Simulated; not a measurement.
**TiO₂: geometry relaxation**

The run: geometry relaxation of TiO₂ (I4₁/amd, 6 atoms in the cell). Method and program: DFT r2SCAN, scalar-relativistic, plane waves, PAW, no spin polarisation.

The structure derives from an entry of the Crystallography Open Database. It belongs to a series of runs on one base structure; here: the database's cell, atoms relaxed. Figures and captions count atoms from 1; the log counts them from 0 in places.

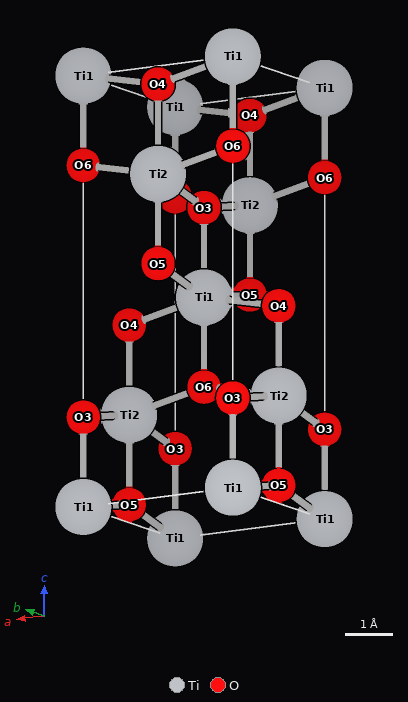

The starting structure (ball-and-stick view of the cell 2 times as large as that of the calculation, set on its symmetry axes, seen at an oblique angle; atoms are numbered from 1 in the order of the input). An atom can appear more than once, as a periodic image.

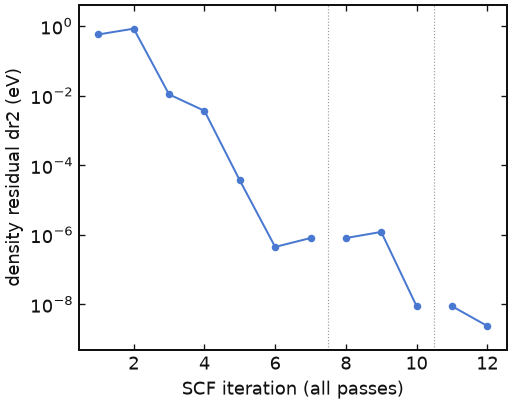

Convergence of the self-consistent field: density residual dr2 against the SCF iteration. Dotted lines part the SCF passes that the log prints in full.

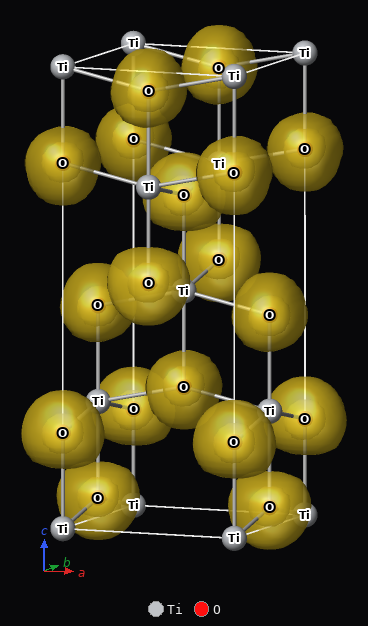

Isosurface of the ELF at 0.75 (yellow), seen slightly off an axis. Only the valence region is drawn (cores and ρ < 0.01 e/Å³ removed). Sticks mark near contacts. The outline is the cell set on symmetry axes. Along the contacts the grid gives the following. Ti–O (1.93 Å): the ELF is about 0.20 at the midpoint. Ti–O (1.98 Å): the ELF is about 0.20 at the midpoint. Core electrons are frozen (PAW), so the fields are smoothed inside the atomic spheres.

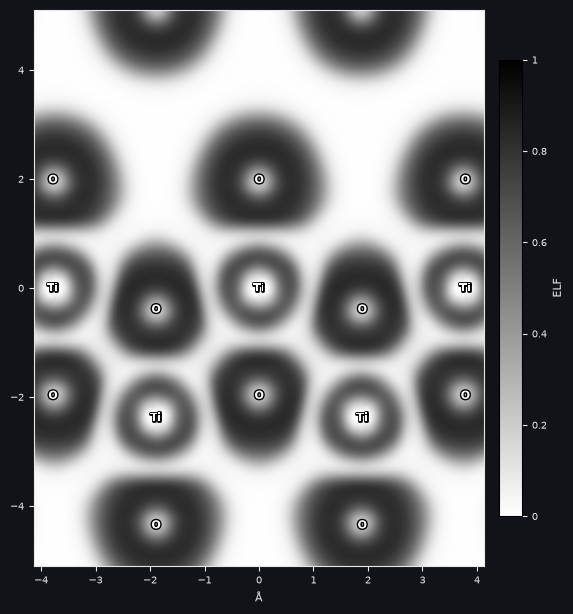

ELF on the (010) plane of the conventional cell. Ti–O (1.93 Å): the ELF is about 0.20 at the midpoint. Ti–O (1.98 Å): the ELF is about 0.20 at the midpoint. The strong features right at Ti lie inside the PAW spheres (semicore, d or f shells) and say nothing about bonding.

The input and output of the run follow.

The input:
```yaml
crystal:
  lattice:
    - [-1.8921, 1.8921, 4.7573]
    - [1.8921, -1.8921, 4.7573]
    - [1.8921, 1.8921, -4.7573]
  atoms:
    - { symbol: Ti, position: [0.0, 0.0, 0.0] }
    - { symbol: Ti, position: [0.75, 0.25, 0.5] }
    - { symbol: O, position: [0.2081, 0.2081, 0.0] }
    - { symbol: O, position: [0.9581, 0.4581, 0.5] }
    - { symbol: O, position: [0.5419, 0.0419, 0.5] }
    - { symbol: O, position: [0.7919, 0.7919, 0.0] }
basis:
  ecutwfc: 500
kpoints:
  mp_grid: { grid: [8, 8, 8] }
hamiltonian:
  xc: r2scan
scf:
  occupations: { method: gaussian, width: 0.02 }
output:
  forces: true
  stress: true
  eigenvalues: true
  write_density: true
  write_potential: true
  elf: true
  volumetric_format: npy
relax:
  adjacent_minimum: "off"
  f_tol: 0.01
  max_steps: 40
```

Launch command:
```bash
dft run input.yaml --threads 2 --pin off --max-ram 5120MiB --backend cpu --events-out ev --progress --plain --runs-dir out
```

The program's output:
```
Warning: output.stress: scf.convergence.dr2_threshold = 1e-7 eV (the SCF's general default) is looser than the 6e-10 eV advised for a printed stress (1e-10 eV for each atom of the cell: 6). What an SCF threshold leaves in a stress goes as its square root, and in the free energy as the threshold itself, and one threshold admits the most on a small cell: of the crystals measured, under no hybrid functional and no lock of the moments, on runs that ended without the residual-converged pass, on stresses that held no estimate of that error, the worst erred by over 100 MPa in a component at 1e-7 eV an atom and by under 5 at 1e-10. Every solve of this run answers to scf.convergence.dr2_threshold, and the tensor of one is reported: a single SCF on the reported geometry and on this run's grids (its basis.xc_grid and basis.ecutrho_ratio typed), with scf.convergence.dr2_threshold at 6e-10 eV or tighter, prints it and tightens no other solve. Else set scf.convergence.dr2_threshold to 6e-10 eV or tighter. The threshold is an SCF's pass mark: one that does not reach it within its budget of iterations ends unconverged, or closes short of it on a stop that the run arms, and scf.convergence.dr2_threshold's page says what that costs each kind of run
Engine: dft, x86_64-unknown-linux-gnu
Pseudopotentials: kind: paw
Pseudopotential: Ti, paw, valence charge 12, recommended cutoff 500 eV (meta_gga), Ti.paw
Pseudopotential: O, paw, valence charge 6, recommended cutoff 500 eV (meta_gga), O.paw
Functional definition: r2SCAN
  parameter k0 = 0.174
  parameter k1 = 0.065
  parameter a1 = 4.9479
  exchange = r2scan_x(k0 = k0, k1 = k1, a1 = a1)
  correlation = r2scan_c
Crystal: 6 atoms, lattice volume = 68.125 Å³
Basis set: ecut = 500 eV, 1693 PW (Γ), exchange–correlation on 160×160×160 points (64 copies of the dense FFT grid, shifted against one another)
Bands: 30, of which v1, the nominal top of the filled ones, is band 24 counted from 1 (23 counted from 0)
Symmetry: 16 space group operations
Space group: I41/amd (ITA 141), of the structure as read, at distance tolerance 4.1e-5 Å
k-points: 59 of 512
Non-local potential: Ti, projectors of the file, l = 0: 3, l = 1: 2, l = 2: 3, l = 3: 1
Non-local potential: O, projectors of the file, l = 0: 2, l = 1: 2, l = 2: 1
PAW form: soft (Blöchl's): semilocal exchange-correlation on the pseudo side does not see the compensation charge
PAW frozen core: Ti, regenerated for the run's functional (the file was generated under x = pbe(κ = 0.804, μ = 0.2195149727645171), c = pbe(β = 0.06672455060314922))
PAW frozen core: O, regenerated for the run's functional (the file was generated under x = pbe(κ = 0.804, μ = 0.2195149727645171), c = pbe(β = 0.06672455060314922))
PAW one-centre angular grid: Ti, 590 points (default); XC on 160 Gauss nodes
PAW one-centre angular grid: O, 302 points (default); XC on 160 Gauss nodes
Initial density: superposition of atomic densities (neutral atoms: chi_scale 0, normalization atom), corrected by the library's trained network
Initial wavefunctions: pseudopotential atomic-orbital guess
Functional: x = r2scan, c = r2scan; τ floored in thin density (d = 2e-4 eV/Å³)
SCF iter   1: F=—  HF=-7292.638927 eV  |F-HF|=—  |Δ(HF+E_count)|=         —  Δρ=2.70e-2  dr2=5.82e-1  dr2_τ=3.98e-1  ethr=1.77e-3  ⟨swp⟩=5.9  Hψ=7370  notcnv=0
preconditioner: auto → none  [insulator: Δε(μ)=3.065 eV  Ē_g=10.806 eV  σ=0.020 eV  W_gap=1.00  n_scr=14 (ndim 8)  ℏωp=25.4 eV  f_vac=0.101  D(μ)=0.00/eV (n_scr^D=0)  ε∞_Penn≈6.5]
SCF iter   2: F=—  HF=-7292.823087 eV  |F-HF|=—  |Δ(HF+E_count)|=   1.84e-1  Δρ=3.64e-2  dr2=8.54e-1  dr2_τ=1.02e-1  ethr=1.21e-3  ⟨swp⟩=2.9  Hψ=3971  notcnv=0  defer=102
SCF iter   3: F=—  HF=-7292.661466 eV  |F-HF|=—  |Δ(HF+E_count)|=   1.62e-1  Δρ=6.34e-3  dr2=1.10e-2  dr2_τ=1.29e-3  ethr=1.21e-3  ⟨swp⟩=2.0  Hψ=2627  notcnv=0  defer=102
SCF iter   4: F=—  HF=-7292.662527 eV  |F-HF|=—  |Δ(HF+E_count)|=   1.06e-3  Δρ=2.22e-3  dr2=3.71e-3  dr2_τ=2.42e-4  ethr=2.29e-5  ⟨swp⟩=2.4  Hψ=2762  notcnv=0  defer=102
SCF iter   5: F=—  HF=-7292.661832 eV  |F-HF|=—  |Δ(HF+E_count)|=   6.96e-4  Δρ=2.87e-4  dr2=3.70e-5  dr2_τ=3.29e-6  ethr=7.73e-6  ⟨swp⟩=2.0  Hψ=2628  notcnv=0  defer=102
SCF iter   6: F=—  HF=-7292.661843 eV  |F-HF|=—  |Δ(HF+E_count)|=   1.17e-5  Δρ=4.00e-5  dr2=4.52e-7  dr2_τ=9.48e-8  ethr=5.21e-9  ⟨swp⟩=12.9  Hψ=14280  notcnv=0
SCF iter   7: F=-7292.661843 eV  HF=-7292.661844 eV  |F-HF|=6.96e-7  |Δ(HF+E_count)|=   2.89e-7  Δρ=3.02e-5  dr2=8.14e-7  dr2_τ=2.42e-8  ethr=9.43e-10  ⟨swp⟩=7.8  Hψ=12067  notcnv=0
SCF 1 converged in 7 iterations: F = -7292.661843 eV  dr2 = 8.14e-7
  greatest PAW one-centre occupation: 1.000 electrons in one spin orbital (limit 2), on the Ti atom at site 1 (counted from 0), in its partial waves of l = 0
relax step   1: F+E_penalty+E_count = -7292.66184288 eV  Δ(F+E_penalty+E_count) = +0.000e0 eV  max|allowed force component| = 9.517e-3 eV/Å  Δτ_max = 0.0000 Å  (7 SCF iters, dr2 threshold 2.50e-6 eV, accepted)
Initial density: handed on by an earlier stage of this run
Initial wavefunctions: those handed on with the density
iter 1 solved again at ethr=1.70e-9 eV; its pass at ethr=3.10e-3 eV (dr2=8.14e-7 eV) is discarded
SCF iter   1: F=—  HF=-7292.661844 eV  |F-HF|=—  |Δ(HF+E_count)|=         —  Δρ=3.02e-5  dr2=8.14e-7  dr2_τ=2.42e-8  ethr=1.70e-9  ⟨swp⟩=1.0  Hψ=4959  notcnv=0
preconditioner: auto → none  [insulator: Δε(μ)=2.547 eV  Ē_g=10.322 eV  σ=0.020 eV  W_gap=1.00  n_scr=14 (ndim 8)  ℏωp=25.4 eV  f_vac=0.101  D(μ)=0.00/eV (n_scr^D=0)  ε∞_Penn≈7.1]
SCF iter   2: F=—  HF=-7292.661844 eV  |F-HF|=—  |Δ(HF+E_count)|=   9.43e-8  Δρ=4.44e-5  dr2=1.22e-6  dr2_τ=1.49e-7  ethr=1.70e-9  ⟨swp⟩=2.2  Hψ=2933  notcnv=0
SCF iter   3: F=-7292.661843 eV  HF=-7292.661843 eV  |F-HF|=8.33e-10  |Δ(HF+E_count)|=   2.45e-7  Δρ=5.83e-6  dr2=8.95e-9  dr2_τ=1.47e-9  ethr=2.08e-10  ⟨swp⟩=7.9  Hψ=11925  notcnv=0
SCF 2 converged in 3 iterations: F = -7292.661843 eV  dr2 = 8.95e-9
relax step   2: F+E_penalty+E_count = -7292.66184343 eV  Δ(F+E_penalty+E_count) = -5.456e-7 eV  max|allowed force component| = 9.550e-3 eV/Å  Δτ_max = 0.0000 Å  (3 SCF iters, accepted)
iter 1 solved again at ethr=1.86e-11 eV; its pass at ethr=3.10e-3 eV (dr2=8.95e-9 eV) is discarded
SCF iter   1: F=—  HF=-7292.661843 eV  |F-HF|=—  |Δ(HF+E_count)|=         —  Δρ=5.83e-6  dr2=8.95e-9  dr2_τ=1.47e-9  ethr=1.86e-11  ⟨swp⟩=1.0  Hψ=7990  notcnv=0
SCF iter   2: F=-7292.661843 eV  HF=-7292.661843 eV  |F-HF|=1.56e-10  |Δ(HF+E_count)|=   1.36e-9  Δρ=3.38e-6  dr2=2.41e-9  dr2_τ=6.75e-10  ethr=1.86e-11  ⟨swp⟩=7.0  Hψ=8933  notcnv=0
SCF 3 converged in 2 iterations: F = -7292.661843 eV  dr2 = 2.41e-9
SCF converged after 2 iterations
Free energy (F): -7292.661843 eV
Harris-Foulkes:  -7292.661843 eV  (|F-HF|=1.56e-10)
Internal energy: -7292.661843 eV  (E = F + TS)
E sigma→0 (E₀):  -7292.661843 eV
Fermi energy:    8.198970 eV
--- Per-component energies (eV) ---
  E_band       = -505.830389
  E_kinetic    = 1252.061205
  E_local      = -3562.896073  (includes V_loc(G=0)·N_el)
  E_nonlocal   = 191.967670
  E_hartree    = 1379.503444
  E_xc         = -482.805314
  E_vxc        = -693.437247  (∫ρ·V_xc dr)
  E_paw        = -2747.667201  (= ΣΔE_a)
  E_vpaw       = -498.395409  (= ΣTr[D̂ρ^β])
  E_aug_tail   = 0.004655  (compensation charges beyond the density's cutoff)
  E_vtau       = 45.857783  (kinetic-family band-sum trace: ∫τ·v_τ [+ j·A + Jᵃ·Aᵃ] dr)
  E_ewald      = -3322.195552
  E_core_change = -0.634678  (= ΣΔE_core)
  E_smearing   = -0.000000  (= −TS)
  E_closure    = 0.000000  (closes the sum)
  Σ components = -7292.661843   (vs F -7292.661843, Δ=0.00e0)
--- Forces (eV/Å), atoms counted from 1 ---
  atom   1  Ti     0.00000000     0.00000000    -0.00000000
  atom   2  Ti     0.00000000     0.00000000     0.00000000
  atom   3  O      0.00000000     0.00000000     0.00956222
  atom   4  O     -0.00000000     0.00000000     0.00956222
  atom   5  O     -0.00000000     0.00000000    -0.00956222
  atom   6  O      0.00000000     0.00000000    -0.00956222
  max |Σ_I F_I| component: 5.10e-18 eV/Å
--- Stress (GPa, compression-positive) ---
        0.222783      -0.000000       0.000000
       -0.000000       0.222783      -0.000000
        0.000000      -0.000000       1.109360
  P = ⅓ Tr σ = 0.5183 GPa (5.183 kbar)
--- Band table (eV; the first three rows and the last of 59) ---
  k-point 0: bands = ["-51.6378", "-51.5766", "-27.0433", "-26.7978", "-26.7978", "-26.7257", "-26.7257", "-26.6399", "-11.7210", "-10.7200", "-10.5660", "-10.2344", "2.9072", "3.0793", "3.0793", "3.4493", "4.8496", "4.8496", "4.8851", "6.1590", "6.1921", "6.1921", "6.4753", "6.4753", "9.4726", "10.2115", "11.3647", "11.3647", "11.3789", "11.3789"]
  k-point 1: bands = ["-51.6349", "-51.5783", "-27.0426", "-26.8281", "-26.8083", "-26.7427", "-26.7255", "-26.6340", "-11.5705", "-10.6278", "-10.5007", "-10.1885", "2.7726", "2.8773", "2.8931", "3.4753", "4.5564", "4.9548", "5.0247", "5.7981", "5.8507", "5.8567", "6.2195", "6.6419", "10.0666", "10.2940", "10.7852", "11.1194", "11.1544", "11.3456"]
  k-point 2: bands = ["-51.6267", "-51.5834", "-27.0404", "-26.8937", "-26.8324", "-26.7840", "-26.7197", "-26.6326", "-11.1769", "-10.4185", "-10.3323", "-10.0819", "2.3085", "2.5443", "2.7815", "3.6616", "4.0405", "4.3476", "4.5597", "4.9375", "5.0613", "5.9851", "6.3344", "6.7104", "10.3353", "10.4710", "10.8739", "11.0859", "11.1236", "11.6676"]
  k-point 58: bands = ["-51.6073", "-51.6073", "-26.8453", "-26.8453", "-26.8210", "-26.8210", "-26.7022", "-26.7022", "-11.1355", "-11.1355", "-10.5075", "-10.5075", "3.1697", "3.1697", "3.1712", "3.1712", "4.8868", "4.8868", "5.5733", "5.5733", "5.6674", "5.6674", "6.8321", "6.8321", "9.8295", "9.8295", "11.1445", "11.1445", "11.6183", "11.6183"]
--- Relaxed structure (2 steps of the walk, 2 accepted, 0 SCFs on fresh bases) ---
  F+E_penalty+E_count = -7292.66184343 eV   max|allowed force component| = 9.550e-3 eV/Å
  atoms:
    - { symbol: Ti, position: [0.0, 0.0, 0.0] }
    - { symbol: Ti, position: [0.7499999999999999, 0.25000000000000006, 0.49999999999999994] }
    - { symbol: O, position: [0.20810000000000003, 0.20810000000000003, 0.0] }
    - { symbol: O, position: [0.9580999999999998, 0.4581, 0.49999999999999994] }
    - { symbol: O, position: [0.5419, 0.041899999999999986, 0.49999999999999994] }
    - { symbol: O, position: [0.7919, 0.7919, 0.0] }
```

Trajectory as extended XYZ (Å, eV, eV/Å), 2 frames, from step=1 to step=2:
```
6
Lattice="-1.8921 1.8921 4.7573 1.8921 -1.8921 4.7573 1.8921 1.8921 -4.7573" Properties=species:S:1:pos:R:3:forces:R:3 step=1 energy=-7292.66184
Ti    0.0000    0.0000    0.0000    0.0000   0.0000   0.0000
Ti    0.0000    1.8921    2.3786    0.0000   0.0000   0.0000
O     0.0000    0.0000    1.9800    0.0000   0.0000   0.0095
O     0.0000    1.8921    4.3586    0.0000   0.0000   0.0095
O     0.0000    1.8921    0.3987    0.0000   0.0000  -0.0095
O     0.0000    0.0000    7.5346    0.0000   0.0000  -0.0095
6
Lattice="-1.8921 1.8921 4.7573 1.8921 -1.8921 4.7573 1.8921 1.8921 -4.7573" Properties=species:S:1:pos:R:3:forces:R:3 step=2 energy=-7292.66184
Ti    0.0000    0.0000    0.0000    0.0000   0.0000   0.0000
Ti    0.0000    1.8921    2.3786    0.0000   0.0000   0.0000
O     0.0000    0.0000    1.9800    0.0000   0.0000   0.0095
O     0.0000    1.8921    4.3586    0.0000   0.0000   0.0095
O     0.0000    1.8921    0.3987    0.0000   0.0000  -0.0095
O     0.0000    0.0000    7.5346    0.0000   0.0000  -0.0095
```

Key numbers:

```json
{"quantity": "outcome", "value": "converged"}
{"quantity": "space group (tolerance 0.01 Å)", "value": "I4₁/amd (141)"}
{"quantity": "electrons treated", "value": "48"}
{"quantity": "free energy", "value": "−7292.6618 eV"}
{"quantity": "Fermi energy", "value": "8.199 eV"}
{"quantity": "gap on the k-point mesh", "value": "2.55 eV"}
{"quantity": "pressure", "value": "0.52 GPa"}
{"quantity": "final volume", "value": "68.13 Å³"}
{"quantity": "largest force (length of the vector) at the end", "value": "0.010 eV/Å"}
{"quantity": "final cell", "value": "a = 5.458 Å, b = 5.458 Å, c = 5.458 Å, α = 139.43°, β = 139.43°, γ = 58.71°"}
{"quantity": "hardware", "value": "2 threads of Intel Xeon @ 2.50GHz (Skylake/Cascade Lake), 189 GiB of memory available, shared host"}
{"quantity": "wall time", "value": "55 s (CPU time 1.8 min)"}
{"quantity": "peak memory", "value": "0.8 GiB"}
```

Remarks:

The program warns: the SCF threshold is looser than advised for the printed stress.
